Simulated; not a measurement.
# LiTa₁₂: geometry relaxation (part 1 of 2)

- system: LiTa₁₂ (slab, 13 atoms in the cell)
- method: DFT PBE, scalar-relativistic, plane waves, PAW, PAW set soft_1, no spin polarisation

The structure derives from an entry of the Crystallography Open Database. The input holds or restrains some coordinates. Forces given for the steps count only the free coordinates. Figures and captions count atoms from 1; the log counts them from 0 in places.

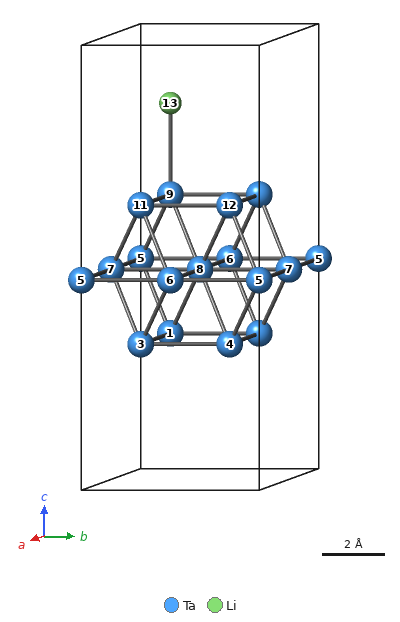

Figure 1. The input geometry (ball-and-stick view of the cell of the calculation, with the vacuum cut short, seen slightly off an axis; atoms are numbered from 1 in the order of the input). An atom can appear more than once, as a periodic image. Near neighbours in the periodic cell (some may lie outside the picture): Ta has 6 Ta at 2.81 to 2.87 Å; Ta has 8 Ta at 2.81 to 2.87 Å; Ta has 1 Li at 2.98 Å and 6 Ta at 2.81 to 2.87 Å; Li has 1 Ta at 2.98 Å.

The input:
```yaml
crystal:
  lattice:
    - [5.7486197044, 0.0, 0.0]
    - [-1.9162065681, 5.4198506339, 0.0]
    - [0.0, 0.0, 20.026689731]
  atoms:
    - { symbol: Ta, position: [0.25, 0.25, 0.1997334584] }
    - { symbol: Ta, position: [0.25, 0.75, 0.1997334584] }
    - { symbol: Ta, position: [0.75, 0.25, 0.1997334584] }
    - { symbol: Ta, position: [0.75, 0.75, 0.1997334584] }
    - { symbol: Ta, position: [0.0, 0.0, 0.3127671385] }
    - { symbol: Ta, position: [0.0, 0.5, 0.3127671385] }
    - { symbol: Ta, position: [0.5, 0.0, 0.3127671385] }
    - { symbol: Ta, position: [0.5, 0.5, 0.3127671385] }
    - { symbol: Ta, position: [0.25, 0.25, 0.4257663071] }
    - { symbol: Ta, position: [0.25, 0.75, 0.4257663071] }
    - { symbol: Ta, position: [0.75, 0.25, 0.4257663071] }
    - { symbol: Ta, position: [0.75, 0.75, 0.4257663071] }
    - { symbol: Li, position: [0.25, 0.25, 0.5745677336] }
basis:
  ecutwfc: 420
kpoints:
  mp_grid: { grid: [5, 5, 1] }
hamiltonian:
  xc: pbe
  pseudopotentials: { kind: paw, paw: { folder: soft_1 } }
scf:
  occupations: { method: gaussian, width: 0.1 }
output:
  forces: true
  eigenvalues: true
  write_density: true
  write_potential: true
  elf: true
  volumetric_format: npy
relax:
  adjacent_minimum: "off"
  f_tol: 0.025
  max_steps: 16
  constraints:
    - { sites: [0, 1, 2, 3, 4, 5, 6, 7, 8, 9, 10, 11] }
    - { sites: [12], fix: xy }
efield:
  axis: 3
  dipole_correction: true
  ramp_width: 0.04
```

Command:
```bash
dft run input.yaml --threads 4 --pin off --max-ram 12288MiB --backend cpu --events-out ev --progress --plain --runs-dir out
```

Output:
```
Engine: dft, aarch64-unknown-linux-gnu
Pseudopotentials: kind: paw
Pseudopotential: Ta, paw, valence charge 13, recommended cutoff 420 eV (normal), [file]
Pseudopotential: Li, paw, valence charge 3, recommended cutoff 420 eV (normal), [file]
Functional definition: PBE
  parameter kappa = 0.804
  parameter beta = 0.06672455060314922
  exchange = pbe_x(kappa = kappa, mu = beta*pi^2/3)
  correlation = pbe_c(beta = beta)
Crystal: 13 atoms, lattice volume = 623.965 Å³
Basis set: ecut = 420 eV, 12223 PW (Γ), exchange–correlation on 80×80×270 points (8 copies of the dense FFT grid, shifted against one another)
Bands: 96, of which v1, the nominal top of the filled ones, is band 80 counted from 1 (79 counted from 0)
Symmetry: 4 space group operations
Space group: Cmm2 (ITA 35), of the structure as read, at distance tolerance 8.5e-5 Å
k-points: 9 of 25
Non-local potential: Ta, projectors of the file, l = 0: 3, l = 1: 2, l = 2: 2, l = 3: 1
Non-local potential: Li, projectors of the file, l = 0: 3, l = 1: 2, l = 2: 1
PAW form: soft (Blöchl's): semilocal exchange-correlation on the pseudo side does not see the compensation charge
PAW one-centre angular grid: Ta, 590 points (default); XC on 64 Gauss nodes
PAW one-centre angular grid: Li, 110 points (default); XC on 96 Gauss nodes
Initial density: superposition of atomic densities (neutral atoms: chi_scale 0, normalization atom)
Initial wavefunctions: pseudopotential atomic-orbital guess
Functional: x = pbe(κ = 0.804, μ = 0.2195149727645171), c = pbe(β = 0.06672455060314922)
SCF iter   1: F=—  HF=-119404.703026 eV  |F-HF|=—  |Δ(HF+E_count)|=         —  Δρ=3.86e-2  dr2=9.32e1  ethr=3.10e-3  p=-0.000 e·Å  D=-2.04e-6 V/Å  ΔV_dip=0.00 eV  dr2_dipole=4.29e-1  V_vac-E_F(+/−)=7.16/7.16 eV  ⟨swp⟩=10.7  Hψ=4306  notcnv=0
efield: sawtooth ramp at fractional position 0.8672 (placed from the atoms, in the widest stretch of the axis that holds none; the zero of the levels goes with the place), width 0.0400; the density the first Hamiltonian is built on has a dipole p = -0.000 e·Å; the dipole correction subtracts the counter field D = -2.04e-6 V/Å, which shifts the + side's vacuum level by +0.00 eV against the − side's; the planar-averaged density in the ramp window peaks in size at 1.9e-5 e/Å³
preconditioner: auto → LDOS  [metal: Δε(μ)=0.004 eV  Ē_g=4.143 eV  σ=0.100 eV  W_gap=0.02  n_scr=92 (ndim 8)  ℏωp=11.6 eV  f_vac=0.508  D(μ)=15.07/eV (n_scr^D=88)  β→1.0]
SCF iter   2: F=—  HF=-119397.610471 eV  |F-HF|=—  |Δ(HF+E_count)|=    7.09e0  Δρ=2.54e-2  dr2=8.06e1  ethr=3.10e-3  p=0.966 e·Å  D=2.80e-1 V/Å  ΔV_dip=-5.61 eV  dr2_dipole=4.50e1  V_vac-E_F(+/−)=-0.68/4.93 eV  ⟨swp⟩=13.6  Hψ=5396  notcnv=0  defer=61
SCF iter   3: F=—  HF=-119395.029528 eV  |F-HF|=—  |Δ(HF+E_count)|=    2.58e0  Δρ=7.93e-3  dr2=3.88e0  ethr=3.10e-3  p=0.060 e·Å  D=1.75e-2 V/Å  ΔV_dip=-0.35 eV  dr2_dipole=8.14e-1  V_vac-E_F(+/−)=4.99/5.34 eV  ⟨swp⟩=8.8  Hψ=2906  notcnv=0  defer=60
SCF iter   4: F=—  HF=-119394.706001 eV  |F-HF|=—  |Δ(HF+E_count)|=   3.24e-1  Δρ=2.94e-3  dr2=8.60e-1  ethr=2.44e-3  p=0.119 e·Å  D=3.45e-2 V/Å  ΔV_dip=-0.69 eV  dr2_dipole=3.86e-1  V_vac-E_F(+/−)=4.27/4.97 eV  ⟨swp⟩=3.8  Hψ=1134  notcnv=0  defer=59
SCF iter   5: F=—  HF=-119394.541099 eV  |F-HF|=—  |Δ(HF+E_count)|=   1.65e-1  Δρ=1.19e-3  dr2=1.03e-1  ethr=5.41e-4  p=0.312 e·Å  D=9.04e-2 V/Å  ΔV_dip=-1.81 eV  dr2_dipole=8.68e-2  V_vac-E_F(+/−)=3.01/4.83 eV  ⟨swp⟩=6.0  Hψ=1859  notcnv=0  defer=63
SCF iter   6: F=—  HF=-119394.519030 eV  |F-HF|=—  |Δ(HF+E_count)|=   2.21e-2  Δρ=9.46e-4  dr2=2.46e-2  ethr=6.48e-5  p=0.511 e·Å  D=1.48e-1 V/Å  ΔV_dip=-2.97 eV  dr2_dipole=1.42e-3  V_vac-E_F(+/−)=1.85/4.82 eV  ⟨swp⟩=4.1  Hψ=1513  notcnv=0  defer=60
SCF iter   7: F=—  HF=-119394.517860 eV  |F-HF|=—  |Δ(HF+E_count)|=   1.17e-3  Δρ=3.28e-4  dr2=6.49e-3  ethr=1.55e-5  p=0.543 e·Å  D=1.58e-1 V/Å  ΔV_dip=-3.16 eV  dr2_dipole=2.11e-3  V_vac-E_F(+/−)=1.62/4.77 eV  ⟨swp⟩=3.1  Hψ=1420  notcnv=0  defer=53
SCF iter   8: F=—  HF=-119394.516486 eV  |F-HF|=—  |Δ(HF+E_count)|=   1.37e-3  Δρ=1.30e-4  dr2=4.11e-4  ethr=4.08e-6  p=0.523 e·Å  D=1.52e-1 V/Å  ΔV_dip=-3.04 eV  dr2_dipole=3.38e-5  V_vac-E_F(+/−)=1.74/4.78 eV  ⟨swp⟩=2.4  Hψ=1124  notcnv=0  defer=53
SCF iter   9: F=—  HF=-119394.516465 eV  |F-HF|=—  |Δ(HF+E_count)|=   2.03e-5  Δρ=3.80e-5  dr2=2.72e-5  ethr=2.58e-7  p=0.529 e·Å  D=1.53e-1 V/Å  ΔV_dip=-3.07 eV  dr2_dipole=5.25e-6  V_vac-E_F(+/−)=1.71/4.78 eV  ⟨swp⟩=3.1  Hψ=1427  notcnv=0  defer=53
SCF iter  10: F=-119394.516509 eV  HF=-119394.516512 eV  |F-HF|=3.21e-6  |Δ(HF+E_count)|=   4.70e-5  Δρ=1.41e-5  dr2=5.75e-6  ethr=9.83e-9  p=0.527 e·Å  D=1.53e-1 V/Å  ΔV_dip=-3.06 eV  dr2_dipole=2.01e-7  V_vac-E_F(+/−)=1.72/4.78 eV  ⟨swp⟩=41.4  Hψ=10859  notcnv=0
WARN: efield: at this solve's end the planar-averaged density reaches 2.68e-5 e/Å³ inside the ramp window [0.8172, 0.9571] (bound 1e-5 e/Å³); the window's nearer edge stands 4.86 Å from this solve's nearest atom along the axis. Its work functions, free energy, forces, stress, dipole, levels and responses can be off, and this figure does not tell by how much. A short vacuum, a low `basis.ecutwfc` or `basis.ecutrho_ratio` and negative occupations (`scf.occupations.method`) can put density there. See the manual's quickstart, § The vacuum guard
SCF 1 converged in 10 iterations: F = -119394.516509 eV  dr2 = 5.75e-6
  Residual-converged pass: ⟨swp⟩=1.0  Hψ=900  notcnv=0  max |occ|·‖R‖ = 7.0e-9 eV (tolerance 1.0e-8 eV)  dr2=5.75e-6  dr2_onsite=2.21e-8  max |Δocc| = 2.0e-10
  greatest PAW one-centre occupation: 1.000 electrons in one spin orbital (limit 2), on the Li atom at site 12 (counted from 0), in its partial waves of l = 0
relax step   1: F+E_penalty+E_count = -119394.51650924 eV  Δ(F+E_penalty+E_count) = +0.000e0 eV  max|allowed force component| = 7.483e-1 eV/Å  Δτ_max = 0.0000 Å  (10 SCF iters, dr2 threshold 1.56e-5 eV, accepted)
Initial density: handed on by an earlier stage of this run
Initial wavefunctions: those handed on with the density
iter 1 solved again at ethr=1.04e-4 eV; its pass at ethr=3.10e-3 eV (dr2=1.66e-1 eV) is discarded
SCF iter   1: F=—  HF=-119394.633209 eV  |F-HF|=—  |Δ(HF+E_count)|=         —  Δρ=1.90e-3  dr2=1.83e-1  ethr=1.04e-4  p=0.527 e·Å  D=1.53e-1 V/Å  ΔV_dip=-3.06 eV  dr2_dipole=5.62e-2  V_vac-E_F(+/−)=1.74/4.80 eV  ⟨swp⟩=1.9  Hψ=2537  notcnv=0  defer=38
efield: sawtooth ramp at fractional position 0.8672 (handed on by an earlier solve), width 0.0400; the density the first Hamiltonian is built on has a dipole p = 0.527 e·Å; the dipole correction subtracts the counter field D = 1.53e-1 V/Å, which shifts the + side's vacuum level by -3.06 eV against the − side's; the planar-averaged density in the ramp window peaks in size at 2.6e-5 e/Å³
preconditioner: auto → LDOS  [metal: Δε(μ)=0.062 eV  Ē_g=3.462 eV  σ=0.100 eV  W_gap=0.33  n_scr=92 (ndim 8)  ℏωp=11.6 eV  f_vac=0.523  D(μ)=16.02/eV (n_scr^D=92)  β→1.0]
SCF iter   2: F=—  HF=-119394.631851 eV  |F-HF|=—  |Δ(HF+E_count)|=   1.36e-3  Δρ=8.07e-4  dr2=8.17e-3  ethr=1.04e-4  p=0.508 e·Å  D=1.47e-1 V/Å  ΔV_dip=-2.95 eV  dr2_dipole=2.23e-3  V_vac-E_F(+/−)=1.83/4.79 eV  ⟨swp⟩=2.8  Hψ=1066  notcnv=0  defer=38
SCF iter   3: F=—  HF=-119394.631983 eV  |F-HF|=—  |Δ(HF+E_count)|=   1.32e-4  Δρ=4.26e-4  dr2=4.25e-3  ethr=5.14e-6  p=0.494 e·Å  D=1.43e-1 V/Å  ΔV_dip=-2.87 eV  dr2_dipole=5.23e-4  V_vac-E_F(+/−)=1.91/4.78 eV  ⟨swp⟩=3.0  Hψ=1624  notcnv=0  defer=43
SCF iter   4: F=—  HF=-119394.631457 eV  |F-HF|=—  |Δ(HF+E_count)|=   5.26e-4  Δρ=6.96e-5  dr2=7.45e-5  ethr=2.67e-6  p=0.493 e·Å  D=1.43e-1 V/Å  ΔV_dip=-2.86 eV  dr2_dipole=4.34e-7  V_vac-E_F(+/−)=1.92/4.78 eV  ⟨swp⟩=2.0  Hψ=1249  notcnv=0  defer=43
SCF iter   5: F=-119394.631458 eV  HF=-119394.631460 eV  |F-HF|=1.41e-6  |Δ(HF+E_count)|=   2.77e-6  Δρ=2.65e-5  dr2=6.40e-6  ethr=2.20e-8  p=0.493 e·Å  D=1.43e-1 V/Å  ΔV_dip=-2.87 eV  dr2_dipole=1.54e-7  V_vac-E_F(+/−)=1.92/4.78 eV  ⟨swp⟩=30.1  Hψ=10055  notcnv=0
WARN: efield: at this solve's end the planar-averaged density reaches 2.64e-5 e/Å³ inside the ramp window [0.8172, 0.9571] (bound 1e-5 e/Å³); the window's nearer edge stands 4.86 Å from this solve's nearest atom along the axis. Its work functions, free energy, forces, stress, dipole, levels and responses can be off, and this figure does not tell by how much. A short vacuum, a low `basis.ecutwfc` or `basis.ecutrho_ratio` and negative occupations (`scf.occupations.method`) can put density there. See the manual's quickstart, § The vacuum guard
SCF 2 converged in 5 iterations: F = -119394.631458 eV  dr2 = 6.40e-6
relax step   2: F+E_penalty+E_count = -119394.63145838 eV  Δ(F+E_penalty+E_count) = -1.149e-1 eV  max|allowed force component| = 3.987e-1 eV/Å  Δτ_max = 0.1950 Å  (5 SCF iters, dr2 threshold 3.50e-5 eV, accepted)
SCF iter   1: F=—  HF=-119394.642353 eV  |F-HF|=—  |Δ(HF+E_count)|=         —  Δρ=3.16e-4  dr2=5.31e-3  ethr=2.52e-5  p=0.493 e·Å  D=1.43e-1 V/Å  ΔV_dip=-2.87 eV  dr2_dipole=1.79e-3  V_vac-E_F(+/−)=1.92/4.78 eV  ⟨swp⟩=2.0  Hψ=1295  notcnv=0  defer=28
efield: sawtooth ramp at fractional position 0.8672 (handed on by an earlier solve), width 0.0400; the density the first Hamiltonian is built on has a dipole p = 0.493 e·Å; the dipole correction subtracts the counter field D = 1.43e-1 V/Å, which shifts the + side's vacuum level by -2.87 eV against the − side's; the planar-averaged density in the ramp window peaks in size at 2.7e-5 e/Å³
preconditioner: auto → LDOS  [metal: Δε(μ)=0.061 eV  Ē_g=3.458 eV  σ=0.100 eV  W_gap=0.33  n_scr=92 (ndim 8)  ℏωp=11.6 eV  f_vac=0.526  D(μ)=16.38/eV (n_scr^D=92)  β→1.0]
SCF iter   2: F=—  HF=-119394.641940 eV  |F-HF|=—  |Δ(HF+E_count)|=   4.13e-4  Δρ=1.34e-4  dr2=2.86e-4  ethr=3.34e-6  p=0.489 e·Å  D=1.42e-1 V/Å  ΔV_dip=-2.84 eV  dr2_dipole=6.40e-5  V_vac-E_F(+/−)=1.94/4.78 eV  ⟨swp⟩=2.0  Hψ=1091  notcnv=0  defer=28
SCF iter   3: F=—  HF=-119394.641960 eV  |F-HF|=—  |Δ(HF+E_count)|=   1.97e-5  Δρ=7.38e-5  dr2=1.23e-4  ethr=1.80e-7  p=0.488 e·Å  D=1.41e-1 V/Å  ΔV_dip=-2.83 eV  dr2_dipole=1.60e-5  V_vac-E_F(+/−)=1.95/4.78 eV  ⟨swp⟩=2.6  Hψ=1489  notcnv=0  defer=28
SCF iter   4: F=-119394.641941 eV  HF=-119394.641943 eV  |F-HF|=2.51e-6  |Δ(HF+E_count)|=   1.68e-5  Δρ=1.39e-5  dr2=3.54e-6  ethr=6.25e-9  p=0.487 e·Å  D=1.41e-1 V/Å  ΔV_dip=-2.83 eV  dr2_dipole=5.72e-8  V_vac-E_F(+/−)=1.95/4.78 eV  ⟨swp⟩=23.2  Hψ=8949  notcnv=0
WARN: efield: at this solve's end the planar-averaged density reaches 2.66e-5 e/Å³ inside the ramp window [0.8172, 0.9571] (bound 1e-5 e/Å³); the window's nearer edge stands 4.86 Å from this solve's nearest atom along the axis. Its work functions, free energy, forces, stress, dipole, levels and responses can be off, and this figure does not tell by how much. A short vacuum, a low `basis.ecutwfc` or `basis.ecutrho_ratio` and negative occupations (`scf.occupations.method`) can put density there. See the manual's quickstart, § The vacuum guard
SCF 3 converged in 4 iterations: F = -119394.641941 eV  dr2 = 3.54e-6
relax step   3: F+E_penalty+E_count = -119394.64194052 eV  Δ(F+E_penalty+E_count) = -1.048e-2 eV  max|allowed force component| = 3.283e-1 eV/Å  Δτ_max = 0.0288 Å  (4 SCF iters, dr2 threshold 9.94e-6 eV, accepted)
SCF iter   1: F=—  HF=-119394.661717 eV  |F-HF|=—  |Δ(HF+E_count)|=         —  Δρ=1.55e-3  dr2=1.23e-1  ethr=7.26e-4  p=0.487 e·Å  D=1.41e-1 V/Å  ΔV_dip=-2.83 eV  dr2_dipole=3.84e-2  V_vac-E_F(+/−)=1.97/4.80 eV  ⟨swp⟩=3.8  Hψ=1494  notcnv=0  defer=32
efield: sawtooth ramp at fractional position 0.8672 (handed on by an earlier solve), width 0.0400; the density the first Hamiltonian is built on has a dipole p = 0.487 e·Å; the dipole correction subtracts the counter field D = 1.41e-1 V/Å, which shifts the + side's vacuum level by -2.83 eV against the − side's; the planar-averaged density in the ramp window peaks in size at 2.7e-5 e/Å³
preconditioner: auto → LDOS  [metal: Δε(μ)=0.060 eV  Ē_g=3.485 eV  σ=0.100 eV  W_gap=0.31  n_scr=92 (ndim 8)  ℏωp=11.6 eV  f_vac=0.527  D(μ)=15.83/eV (n_scr^D=92)  β→1.0]
SCF iter   2: F=—  HF=-119394.661205 eV  |F-HF|=—  |Δ(HF+E_count)|=   5.12e-4  Δρ=6.50e-4  dr2=5.94e-3  ethr=7.72e-5  p=0.467 e·Å  D=1.35e-1 V/Å  ΔV_dip=-2.71 eV  dr2_dipole=1.81e-3  V_vac-E_F(+/−)=2.08/4.79 eV  ⟨swp⟩=2.6  Hψ=1196  notcnv=0  defer=35
SCF iter   3: F=—  HF=-119394.661058 eV  |F-HF|=—  |Δ(HF+E_count)|=   1.47e-4  Δρ=3.45e-4  dr2=2.72e-3  ethr=3.74e-6  p=0.456 e·Å  D=1.32e-1 V/Å  ΔV_dip=-2.65 eV  dr2_dipole=3.16e-4  V_vac-E_F(+/−)=2.13/4.78 eV  ⟨swp⟩=2.9  Hψ=1578  notcnv=0  defer=35
SCF iter   4: F=—  HF=-119394.660708 eV  |F-HF|=—  |Δ(HF+E_count)|=   3.50e-4  Δρ=5.70e-5  dr2=5.16e-5  ethr=1.71e-6  p=0.455 e·Å  D=1.32e-1 V/Å  ΔV_dip=-2.64 eV  dr2_dipole=2.39e-7  V_vac-E_F(+/−)=2.14/4.78 eV  ⟨swp⟩=2.0  Hψ=1247  notcnv=0  defer=35
SCF iter   5: F=-119394.660709 eV  HF=-119394.660710 eV  |F-HF|=1.14e-6  |Δ(HF+E_count)|=   1.99e-6  Δρ=2.11e-5  dr2=4.28e-6  ethr=1.92e-8  p=0.456 e·Å  D=1.32e-1 V/Å  ΔV_dip=-2.65 eV  dr2_dipole=2.23e-7  V_vac-E_F(+/−)=2.14/4.78 eV  ⟨swp⟩=27.1  Hψ=9891  notcnv=0
WARN: efield: at this solve's end the planar-averaged density reaches 2.64e-5 e/Å³ inside the ramp window [0.8172, 0.9571] (bound 1e-5 e/Å³); the window's nearer edge stands 4.86 Å from this solve's nearest atom along the axis. Its work functions, free energy, forces, stress, dipole, levels and responses can be off, and this figure does not tell by how much. A short vacuum, a low `basis.ecutwfc` or `basis.ecutrho_ratio` and negative occupations (`scf.occupations.method`) can put density there. See the manual's quickstart, § The vacuum guard
SCF 4 converged in 5 iterations: F = -119394.660709 eV  dr2 = 4.28e-6
relax step   4: F+E_penalty+E_count = -119394.66070860 eV  Δ(F+E_penalty+E_count) = -1.877e-2 eV  max|allowed force component| = 6.900e-2 eV/Å  Δτ_max = 0.1344 Å  (5 SCF iters, dr2 threshold 3.06e-5 eV, accepted)
SCF iter   1: F=—  HF=-119394.661751 eV  |F-HF|=—  |Δ(HF+E_count)|=         —  Δρ=2.64e-4  dr2=3.69e-3  ethr=1.92e-5  p=0.456 e·Å  D=1.32e-1 V/Å  ΔV_dip=-2.65 eV  dr2_dipole=1.29e-3  V_vac-E_F(+/−)=2.13/4.78 eV  ⟨swp⟩=2.0  Hψ=1274  notcnv=0  defer=22
efield: sawtooth ramp at fractional position 0.8672 (handed on by an earlier solve), width 0.0400; the density the first Hamiltonian is built on has a dipole p = 0.456 e·Å; the dipole correction subtracts the counter field D = 1.32e-1 V/Å, which shifts the + side's vacuum level by -2.65 eV against the − side's; the planar-averaged density in the ramp window peaks in size at 2.7e-5 e/Å³
preconditioner: auto → LDOS  [metal: Δε(μ)=0.058 eV  Ē_g=3.476 eV  σ=0.100 eV  W_gap=0.31  n_scr=92 (ndim 8)  ℏωp=11.6 eV  f_vac=0.528  D(μ)=16.33/eV (n_scr^D=92)  β→1.0]
SCF iter   2: F=—  HF=-119394.661664 eV  |F-HF|=—  |Δ(HF+E_count)|=   8.71e-5  Δρ=1.14e-4  dr2=1.72e-4  ethr=2.32e-6  p=0.461 e·Å  D=1.34e-1 V/Å  ΔV_dip=-2.68 eV  dr2_dipole=2.40e-5  V_vac-E_F(+/−)=2.11/4.78 eV  ⟨swp⟩=2.0  Hψ=1081  notcnv=0  defer=23
SCF iter   3: F=—  HF=-119394.661667 eV  |F-HF|=—  |Δ(HF+E_count)|=   3.17e-6  Δρ=5.69e-5  dr2=7.26e-5  ethr=1.08e-7  p=0.461 e·Å  D=1.34e-1 V/Å  ΔV_dip=-2.68 eV  dr2_dipole=7.43e-6  V_vac-E_F(+/−)=2.10/4.78 eV  ⟨swp⟩=2.8  Hψ=1506  notcnv=0  defer=23
SCF iter   4: F=—  HF=-119394.661429 eV  |F-HF|=—  |Δ(HF+E_count)|=   2.38e-4  Δρ=9.19e-6  dr2=1.51e-6  ethr=4.56e-8  p=0.461 e·Å  D=1.34e-1 V/Å  ΔV_dip=-2.68 eV  dr2_dipole=9.66e-8  V_vac-E_F(+/−)=2.10/4.78 eV  ⟨swp⟩=2.0  Hψ=1238  notcnv=0  defer=23
SCF iter   5: F=—  HF=-119394.661430 eV  |F-HF|=—  |Δ(HF+E_count)|=   1.03e-7  Δρ=3.18e-6  dr2=1.19e-7  ethr=9.50e-10  p=0.461 e·Å  D=1.34e-1 V/Å  ΔV_dip=-2.68 eV  dr2_dipole=6.40e-9  V_vac-E_F(+/−)=2.10/4.78 eV  ⟨swp⟩=3.0  Hψ=1358  notcnv=0  defer=23
SCF iter   6: F=-119394.661430 eV  HF=-119394.661430 eV  |F-HF|=1.15e-8  |Δ(HF+E_count)|=   1.38e-8  Δρ=1.11e-6  dr2=1.12e-8  ethr=6.29e-11  p=0.461 e·Å  D=1.34e-1 V/Å  ΔV_dip=-2.68 eV  dr2_dipole=1.01e-12  V_vac-E_F(+/−)=2.10/4.78 eV  ⟨swp⟩=20.3  Hψ=7004  notcnv=0
WARN: efield: at this solve's end the planar-averaged density reaches 2.66e-5 e/Å³ inside the ramp window [0.8172, 0.9571] (bound 1e-5 e/Å³); the window's nearer edge stands 4.86 Å from this solve's nearest atom along the axis. Its work functions, free energy, forces, stress, dipole, levels and responses can be off, and this figure does not tell by how much. A short vacuum, a low `basis.ecutwfc` or `basis.ecutrho_ratio` and negative occupations (`scf.occupations.method`) can put density there. See the manual's quickstart, § The vacuum guard
SCF 5 converged in 6 iterations: F = -119394.661430 eV  dr2 = 1.12e-8
relax step   5: F+E_penalty+E_count = -119394.66142959 eV  Δ(F+E_penalty+E_count) = -7.210e-4 eV  max|allowed force component| = 1.429e-3 eV/Å  Δτ_max = 0.0212 Å  (6 SCF iters, accepted)
```

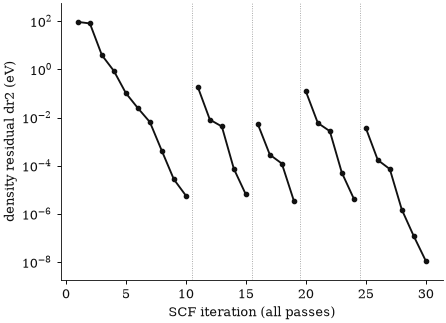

Figure 2. Convergence of the self-consistent field: density residual dr2 against the SCF iteration. The dotted lines part the SCF passes of the relaxation: geometry steps, rejected trials and re-solves on a re-selected basis. The 5 passes take 4 to 10 iterations each, 30 in all.

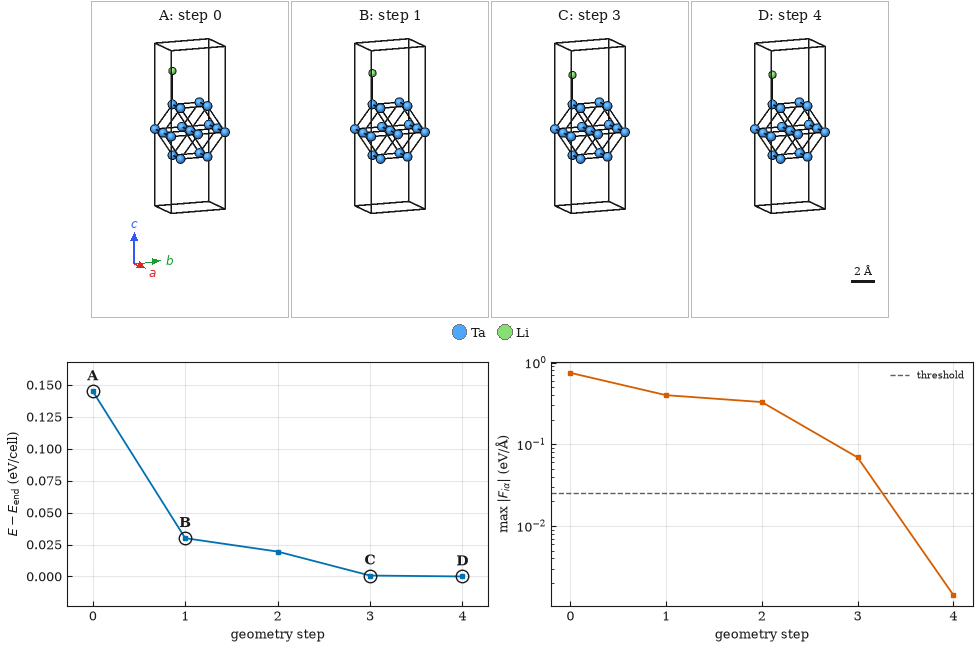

Figure 3. Frames of the restrained relaxation (ball-and-stick view of the cell of the calculation, with the vacuum cut short, seen slightly off an axis) above the curves, on which the letters mark them (the first geometry is step 0 here and step 1 in the log).

Run time: the PBE relaxation behind this (13 atoms in its input) took 2.8 min (wall time) on 4 threads of Arm Neoverse N1, with a peak memory of 1.6 GiB. The host was shared with other jobs. The program was a development build.
